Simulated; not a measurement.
**TiGa3: the spin part of the Knight shift**

Aim: the contact shift that conduction electrons give to the nuclei of TiGa3, and how far it is converged.

Program: an electronic-structure code. Level of theory: DFT, PBE, plane-wave PAW, default files (PAW set soft_2), collinear spin, scalar-relativistic. Results are calculated unless marked as measured.

## (1) The starting structure

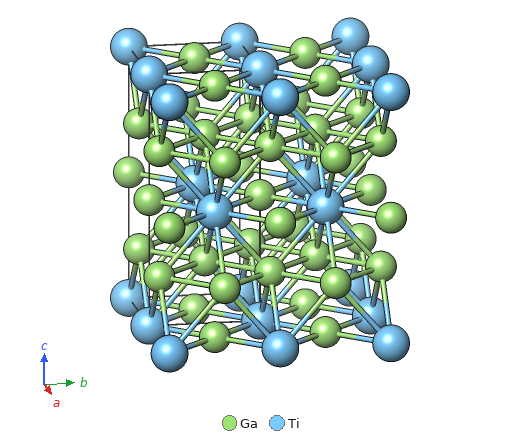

The cell as given, slightly off an axis (gallium green, titanium blue). 2×2×1 cells are drawn. This picture shows the conventional cell, with its axes. Some periodic images of atoms are drawn too.

The cell is an entry of the Crystallography Open Database; it need not be the form that is stable at ambient conditions.

## (2) The crystal in a Zeeman field

A field acting on the spins alone polarises the electrons at the Fermi level, and through exchange the cores. The spin density that this leaves at a nucleus gives the contact field (2μ₀/3) μB ρ_s, and its ratio to B is the isotropic contact shift K; the spin-dipolar anisotropy is not included. The field, 400 T, is far above laboratory fields so that the moment stands clear of numerical noise; it splits the spins by 46 meV, against a smearing of 100 meV. The net moment comes from states near the Fermi level, so the mesh must be dense.

Contents of input.yaml:

```yaml
crystal:
  lattice:
    - [-1.8975, 1.8975, 4.374]
    - [1.8975, -1.8975, 4.374]
    - [1.8975, 1.8975, -4.374]
  atoms:
    - { symbol: Ga, position: [0.25, 0.75, 0.5] }
    - { symbol: Ga, position: [0.75, 0.25, 0.5] }
    - { symbol: Ga, position: [0.5, 0.5, 0.0] }
    - { symbol: Ti, position: [0.0, 0.0, 0.0] }
kpoints:
  mp_grid: { grid: [16, 16, 16] }
scf:
  lower_state_search: "off"
  occupations: { method: fermi_dirac, width: 0.1 }
  convergence: { dr2_threshold: 1.0e-10 }
hamiltonian:
  xc: pbe
output:
  efg:
    contact_densities: true
    quadrupole_moments_barn: { Ga: 0.107, Ti: 0.302 }
  forces: false
  dos: { de: 0.02 }
  write_density: true
  write_potential: true
  elf: true
  volumetric_format: npy
magnetization:
  spin_polarized: true
  magnetic_field: 400
```

On the command line:

```bash
$ dft run input.yaml --threads 4 --pin off --max-ram 8192MiB --backend cpu --events-out ev --progress --plain --runs-dir out
```

Numbers of over 12 decimals in the logs are rounded to 6 here.

Output:

```text
[a pick of lines, long numbers rounded; other set-up, energy and force rows are left out]
Functional definition: PBE
Basis set: ecut = 420 eV, 1227 PW (Γ)
Symmetry: 16 space group operations
k-points: 349 of 4096
SCF iter   1: F=—  HF=-13851.067982 eV  |F-HF|=—  |Δ(HF+E_count)|=         —  Δρ=2.88e-2 (↑2.88e-2 ↓2.77e-2)  dr2=4.20e0  dr2_m=4.37e-4  M=0.043 μB ∫|m|=0.043 μB  β_m=1.00  ethr=3.10e-3  ⟨swp⟩=5.6  Hψ=82849  notcnv=0
preconditioner: auto → Kerker (q_TF=auto, 2.634 Å⁻¹)  [metal: Δε(μ)=0.001 eV  Ē_g=12.222 eV  σ=0.100 eV  W_gap=0.00  n_scr=14 (ndim 8)  ℏωp=30.7 eV  f_vac=0.000  D(μ)=1.87/eV (n_scr^D=10)]
SCF iter   2: F=—  HF=-13847.303065 eV  |F-HF|=—  |Δ(HF+E_count)|=    3.76e0  Δρ=7.86e-2 (↑7.86e-2 ↓4.81e-2)  dr2=2.99e0  dr2_m=2.15e0  M=3.562 μB ∫|m|=3.562 μB  ethr=3.10e-3  ⟨swp⟩=3.0  Hψ=45062  notcnv=0
SCF iter   3: F=—  HF=-13849.822122 eV  |F-HF|=—  |Δ(HF+E_count)|=         —  Δρ=3.95e-2 (↑3.46e-2 ↓3.95e-2)  dr2=1.17e0  dr2_m=6.54e-1  M=1.090 μB ∫|m|=1.316 μB  β_m=0.30  ethr=3.10e-3  ⟨swp⟩=2.1  Hψ=27874  notcnv=0  defer=1
SCF iter   4: F=—  HF=-13849.938792 eV  |F-HF|=—  |Δ(HF+E_count)|=   1.17e-1  Δρ=3.27e-2 (↑3.27e-2 ↓2.97e-2)  dr2=4.81e-1  dr2_m=4.84e-1  M=0.864 μB ∫|m|=1.079 μB  β_m=0.30  ethr=2.29e-3  ⟨swp⟩=2.0  Hψ=27776  notcnv=0  defer=1
SCF iter   5: F=—  HF=-13849.978908 eV  |F-HF|=—  |Δ(HF+E_count)|=   4.01e-2  Δρ=2.63e-2 (↑2.63e-2 ↓2.29e-2)  dr2=1.21e-1  dr2_m=3.27e-1  M=0.711 μB ∫|m|=0.914 μB  β_m=0.30  ethr=9.43e-4  ⟨swp⟩=2.4  Hψ=31881  notcnv=0  defer=1
SCF iter   6: F=—  HF=-13850.042737 eV  |F-HF|=—  |Δ(HF+E_count)|=   6.38e-2  Δρ=1.95e-2 (↑1.95e-2 ↓1.90e-2)  dr2=5.73e-3  dr2_m=2.11e-1  M=0.600 μB ∫|m|=0.789 μB  β_m=0.30  ethr=2.38e-4  ⟨swp⟩=2.0  Hψ=43320  notcnv=0  defer=1
SCF iter   7: F=—  HF=-13850.104332 eV  |F-HF|=—  |Δ(HF+E_count)|=   6.16e-2  Δρ=1.61e-2 (↑1.61e-2 ↓1.54e-2)  dr2=3.69e-3  dr2_m=1.42e-1  M=0.510 μB ∫|m|=0.685 μB  β_m=0.30  ethr=1.12e-5  ⟨swp⟩=2.1  Hψ=33843  notcnv=0  defer=1
SCF iter   8: F=—  HF=-13850.145250 eV  |F-HF|=—  |Δ(HF+E_count)|=   4.09e-2  Δρ=1.33e-2 (↑1.23e-2 ↓1.33e-2)  dr2=2.00e-3  dr2_m=9.39e-2  M=0.440 μB ∫|m|=0.602 μB  β_m=0.30  ethr=7.24e-6  ⟨swp⟩=2.0  Hψ=41659  notcnv=0  defer=1
SCF iter   9: F=—  HF=-13850.171185 eV  |F-HF|=—  |Δ(HF+E_count)|=   2.59e-2  Δρ=1.10e-2 (↑1.10e-2 ↓1.05e-2)  dr2=2.69e-4  dr2_m=6.67e-2  M=0.375 μB ∫|m|=0.522 μB  β_m=0.30  ethr=3.92e-6  ⟨swp⟩=2.5  Hψ=33600  notcnv=0  defer=1
SCF iter  10: F=—  HF=-13850.189186 eV  |F-HF|=—  |Δ(HF+E_count)|=   1.80e-2  Δρ=9.31e-3 (↑9.31e-3 ↓8.67e-3)  dr2=5.17e-4  dr2_m=4.66e-2  M=0.324 μB ∫|m|=0.455 μB  β_m=0.30  ethr=5.28e-7  ⟨swp⟩=2.0  Hψ=40471  notcnv=0  defer=1
[...]
SCF iter  16: F=—  HF=-13850.232399 eV  |F-HF|=—  |Δ(HF+E_count)|=         —  Δρ=6.39e-4 (↑5.92e-4 ↓6.39e-4)  dr2=2.64e-6  dr2_m=2.19e-4  M=0.035 μB ∫|m|=0.035 μB  β_m=0.75  ethr=5.73e-9  ⟨swp⟩=6.5  Hψ=71916  notcnv=0
SCF iter  17: F=—  HF=-13850.232543 eV  |F-HF|=—  |Δ(HF+E_count)|=   1.44e-4  Δρ=3.95e-4 (↑3.95e-4 ↓3.50e-4)  dr2=2.16e-6  dr2_m=8.02e-5  M=0.043 μB ∫|m|=0.043 μB  β_m=0.88  ethr=5.18e-9  ⟨swp⟩=2.0  Hψ=45433  notcnv=0
SCF iter  18: F=—  HF=-13850.232634 eV  |F-HF|=—  |Δ(HF+E_count)|=   9.11e-5  Δρ=2.02e-4 (↑5.30e-5 ↓2.02e-4)  dr2=5.08e-5  dr2_m=4.14e-6  M=0.052 μB ∫|m|=0.053 μB  β_m=0.71  ethr=4.23e-9  ⟨swp⟩=2.6  Hψ=41675  notcnv=0
SCF iter  19: F=—  HF=-13850.232630 eV  |F-HF|=—  |Δ(HF+E_count)|=   4.04e-6  Δρ=3.76e-5 (↑3.76e-5 ↓3.08e-5)  dr2=1.31e-7  dr2_m=6.59e-7  M=0.054 μB ∫|m|=0.055 μB  β_m=0.85  ethr=4.23e-9  ⟨swp⟩=2.0  Hψ=39867  notcnv=0
SCF iter  20: F=—  HF=-13850.232632 eV  |F-HF|=—  |Δ(HF+E_count)|=   1.45e-6  Δρ=9.60e-6 (↑9.60e-6 ↓7.86e-6)  dr2=6.19e-8  dr2_m=2.22e-8  M=0.055 μB ∫|m|=0.056 μB  β_m=0.72  ethr=2.57e-10  ⟨swp⟩=2.2  Hψ=39971  notcnv=0
SCF iter  21: F=—  HF=-13850.232632 eV  |F-HF|=—  |Δ(HF+E_count)|=   4.46e-8  Δρ=3.47e-6 (↑2.17e-6 ↓3.47e-6)  dr2=9.65e-10  dr2_m=4.41e-9  M=0.055 μB ∫|m|=0.056 μB  β_m=0.81  ethr=1.21e-10  ⟨swp⟩=2.0  Hψ=36761  notcnv=0
SCF iter  22: F=—  HF=-13850.232632 eV  |F-HF|=—  |Δ(HF+E_count)|=   8.02e-9  Δρ=6.81e-7 (↑4.86e-7 ↓6.81e-7)  dr2=5.56e-11  dr2_m=1.87e-10  M=0.055 μB ∫|m|=0.056 μB  β_m=0.91  ethr=1.00e-12  ⟨swp⟩=1.9  Hψ=74148  notcnv=0
SCF iter  23: F=—  HF=-13850.232632 eV  |F-HF|=—  |Δ(HF+E_count)|=  5.11e-10  Δρ=1.85e-7 (↑1.62e-7 ↓1.85e-7)  dr2=3.13e-11  dr2_m=5.94e-12  M=0.055 μB ∫|m|=0.056 μB  β_m=0.73  ethr=1.00e-12  ⟨swp⟩=3.2  Hψ=57408  notcnv=0
SCF iter  24: F=-13850.232632 eV  HF=-13850.232632 eV  |F-HF|=7.28e-12  |Δ(HF+E_count)|=  2.91e-11  Δρ=9.11e-8 (↑6.93e-8 ↓9.11e-8)  dr2=2.69e-12  dr2_m=3.15e-12  M=0.055 μB ∫|m|=0.056 μB  β_m=0.87  ethr=1.00e-12  ⟨swp⟩=3.0  Hψ=50500  notcnv=0
SCF iter  25: F=-13850.232632 eV  HF=-13850.232632 eV  |F-HF|=1.82e-12  |Δ(HF+E_count)|=  9.09e-12  Δρ=1.65e-8 (↑1.65e-8 ↓1.58e-8)  dr2=4.27e-13  dr2_m=7.11e-14  M=0.055 μB ∫|m|=0.056 μB  ethr=1.00e-12  ⟨swp⟩=1.0  Hψ=46104  notcnv=0
SCF converged after 25 iterations
Magnetization: 0.0551 μB (25.5276 up, 25.4724 down)
Absolute magnetization: 0.0559 μB (∫|ρ↑−ρ↓|, with the PAW one-centre terms)
Per-site moments (μB) at R_I (Å): [(0.00146457, 1.106931), (0.00146457, 1.106931), (0.00111898, 1.106931), (0.036192, 1.106931)]
Free energy (F): -13850.232632 eV
Fermi energy:    12.778777 eV
--- PAW observables at the nuclei: V_zz in 10²¹ V/m², potentials from the cell's mean, atoms counted from 1 ---
  atom   1  Ga V_zz =    -2.555029   η = 0.0000   by run symmetry: allowed   C_q = -6.6105 MHz
            electrostatic potential = -4136.213464 V   contact ρ = 187421.585126 e/Å³   contact ρ_s (e/Å³): all electrons -0.071514, valence -0.071033
  atom   2  Ga V_zz =    -2.555029   η = 0.0000   by run symmetry: allowed   C_q = -6.6105 MHz
            electrostatic potential = -4136.213464 V   contact ρ = 187421.585126 e/Å³   contact ρ_s (e/Å³): all electrons -0.071514, valence -0.071033
  atom   3  Ga V_zz =    +9.806841   η = 0.0000   by run symmetry: allowed   C_q = +25.3727 MHz
            electrostatic potential = -4136.314545 V   contact ρ = 187434.249899 e/Å³   contact ρ_s (e/Å³): all electrons -0.036045, valence -0.035862
  atom   4  Ti V_zz =    -1.464740   η = 0.0000   by run symmetry: allowed   C_q = -10.6960 MHz
            electrostatic potential = -2531.778125 V   contact ρ = 56779.552950 e/Å³   contact ρ_s (e/Å³): all electrons -0.022726, valence +0.044258
--- Band table (eV; the first three rows and the last of 698) ---
  k-point 0 ↑: bands = ["-44.0369", "-20.3498", "-20.3498", "-20.2773", "-2.2871", "-2.1619", "-2.1254", "-1.9937", "-1.9937", "-1.9568", "-1.9568", "-1.8914", "-1.8869", "-1.8861", "-1.7617", "-1.7352", "-1.7352", "-1.7191", "-1.5664", "1.4636", "8.8055", "9.6111", "11.4684", "11.4684", "11.5688", "13.1606", "13.8112", "14.8283", "14.8283", "15.7853", "16.1871"]
  k-point 1 ↑: bands = ["-44.0368", "-20.3511", "-20.3508", "-20.2771", "-2.2760", "-2.1524", "-2.1175", "-1.9995", "-1.9872", "-1.9578", "-1.9572", "-1.8866", "-1.8837", "-1.8828", "-1.7683", "-1.7439", "-1.7334", "-1.7251", "-1.5810", "1.5480", "8.8638", "9.6048", "10.9235", "11.4465", "11.4492", "13.3418", "13.7436", "14.8878", "14.9230", "15.5348", "15.8532"]
  k-point 2 ↑: bands = ["-44.0365", "-20.3547", "-20.3535", "-20.2766", "-2.2479", "-2.1255", "-2.0934", "-2.0132", "-1.9696", "-1.9611", "-1.9586", "-1.8773", "-1.8737", "-1.8722", "-1.7843", "-1.7680", "-1.7421", "-1.7379", "-1.6161", "1.8009", "9.0208", "9.5722", "10.0604", "11.1536", "11.3895", "12.4684", "14.5640", "14.9839", "15.0117", "15.0329", "15.8970"]
  k-point 348 ↓: bands = ["-43.9560", "-20.2715", "-20.2715", "-20.1935", "-2.2277", "-2.1806", "-2.0973", "-2.0973", "-2.0124", "-1.9494", "-1.8511", "-1.8296", "-1.7506", "-1.7506", "-1.6885", "-1.6885", "-1.6760", "-1.6219", "-1.5197", "3.0387", "4.2252", "10.7109", "11.6177", "11.6177", "12.7013", "13.7058", "13.7058", "13.9128", "15.8437", "17.0145", "18.3747"]
```

Wall time 61 s (4 threads of Arm Neoverse V1, shared host); peak memory 1.1 GiB; 4 min of CPU time.

The moment is 0.0551 μB a cell, a spin susceptibility of 19.2 × 10⁻⁶ emu per mole of atoms. With 7.769 T for 1 e/Å³:

```
 site  nucleus  contact shift (ppm)  from valence states  rest (mostly cores)
Ga(1)     71Ga                -1390                -1380                 -9.3
Ga(2)     71Ga                 -700                 -697                 -3.6
   Ti     47Ti                 -441                  860                -1300
```

The split depends on the files: semicore shells that they treat as valence count in the first part.

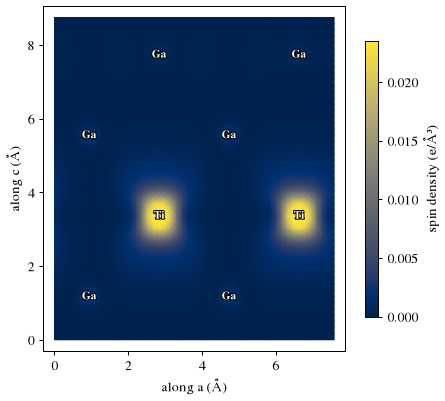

Spin density in the ac plane of the conventional cell at fractional y = 0.000, with atoms of Ga and Ti within 0.2 Å of it. The map starts off the cell's origin, so that atoms lie inside it.

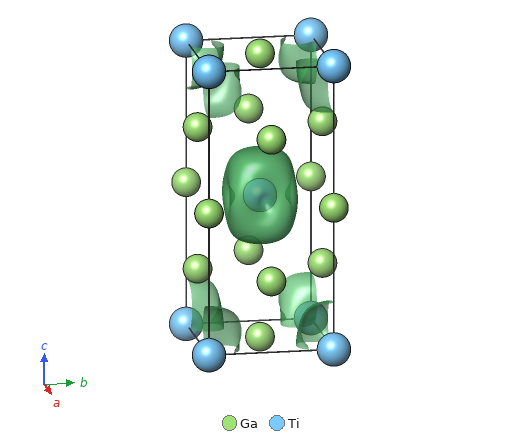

Surface of spin density = 0.0013 e/Å³, which holds about 70 % of the integral of its size.

## (3) Is the response linear?

The shift is a ratio that holds only while the moment grows in step with the field, so the field is doubled.

Changes to input.yaml since step 2:

```diff
@@ -23,9 +23,4 @@
   forces: false
-  dos: { de: 0.02 }
-  write_density: true
-  write_potential: true
-  elf: true
-  volumetric_format: npy
 magnetization:
   spin_polarized: true
-  magnetic_field: 400
+  magnetic_field: 800
```

Output:

```text
[a pick of lines, long numbers rounded; other set-up, energy and force rows are left out]
[...]
Basis set: ecut = 420 eV, 1227 PW (Γ)
[... 1 set-up line as in the run before ...]
k-points: 349 of 4096
[...]
SCF converged after 20 iterations
Magnetization: 0.1103 μB (25.5551 up, 25.4449 down)
Absolute magnetization: 0.1119 μB (∫|ρ↑−ρ↓|, with the PAW one-centre terms)
Per-site moments (μB) at R_I (Å): [(0.00292797, 1.106931), (0.00292797, 1.106931), (0.00223621, 1.106931), (0.072439, 1.106931)]
Free energy (F): -13850.234546 eV
Fermi energy:    12.780592 eV
[...]
atom   1  Ga V_zz =    -2.546675   η = 0.0000   by run symmetry: allowed   C_q = -6.5889 MHz
[...]
atom   2  Ga V_zz =    -2.546675   η = 0.0000   by run symmetry: allowed   C_q = -6.5889 MHz
[...]
atom   3  Ga V_zz =    +9.808095   η = 0.0000   by run symmetry: allowed   C_q = +25.3760 MHz
[...]
atom   4  Ti V_zz =    -1.462971   η = 0.0000   by run symmetry: allowed   C_q = -10.6831 MHz
[...]
```

The job ended after 49 s (4 threads; peak memory 1.1 GiB; 2.9 min of CPU time).

The moment goes from 0.0551 to 0.110 μB, a factor of 2.00, and the shift of Ga(1) from -1390 to -1390 ppm. The response is linear on all sites, to 3 % of the larger of shift and valence part or 3 ppm; the largest move is -4 ppm, on Ga(2).

## (4) Other settings

Each row names what differs in the settings from the first run, the PAW files staying the same unless named (PBE, default files (PAW set soft_2), mesh 16×16×16, fermi dirac smearing of 0.1 eV, cutoff 420 eV, 400 T). Shifts in ppm; times on 4 threads of Arm Neoverse V1, shared host.

```
                  run     time  χ_s (10⁻⁶ emu/mol)  Ga(1)  Ga(2)    Ti
            first run     61 s                19.2  -1390   -700  -441
r2SCAN, cutoff 500 eV  2.4 min                22.4  -2510  -1830  -360
               PBEsol     51 s                18.7  -1210   -543  -454
   fermi dirac 0.2 eV     57 s                20.3  -1380   -765  -465
```

## (5) Results

| Quantity | Value |
| --- | --- |
| 71Ga contact shift, Ga(1) | -1390 ppm |
| 71Ga contact shift, Ga(2) | -700 ppm |
| 47Ti contact shift | -441 ppm |
| spin susceptibility | 19.2 × 10⁻⁶ emu per mole of atoms |

**Reading.** The spin part of the Knight shift is -1390 ppm on Ga(1), -700 ppm on Ga(2) and -441 ppm on Ti in the first run. For its size, with shifts under 60 ppm counted as 60, Ga(2) moves most with the settings. Widening the smearing to 0.2 eV changes the shift of Ga(2) by -65 ppm. No row of the table has a finer mesh on this cell, so the value may still hold a sampling error. Another functional changes the shift of Ga(2) by -1127 ppm (r2SCAN, with its higher cutoff) and +157 ppm (PBEsol). Over the rows of this table on the first cell the shift spans -2510 to -1210 ppm on Ga(1), -1830 to -543 ppm on Ga(2) and -465 to -360 ppm on Ti. 1 further run of this session (failed, refused or on trial settings) is not shown. The orbital shift is left out; on d- and f-block metals such as Ti it can be large.

[Logs are printed without paths, hosts, clocks, repeated set-up lines and the standing remarks that a program may print on its own settings, such as how far it seeks lower states.]

[Hosts, paths, dates, database ids (printed as entryN), source tags and the programs' standing remarks are cut or masked in the printed files.]
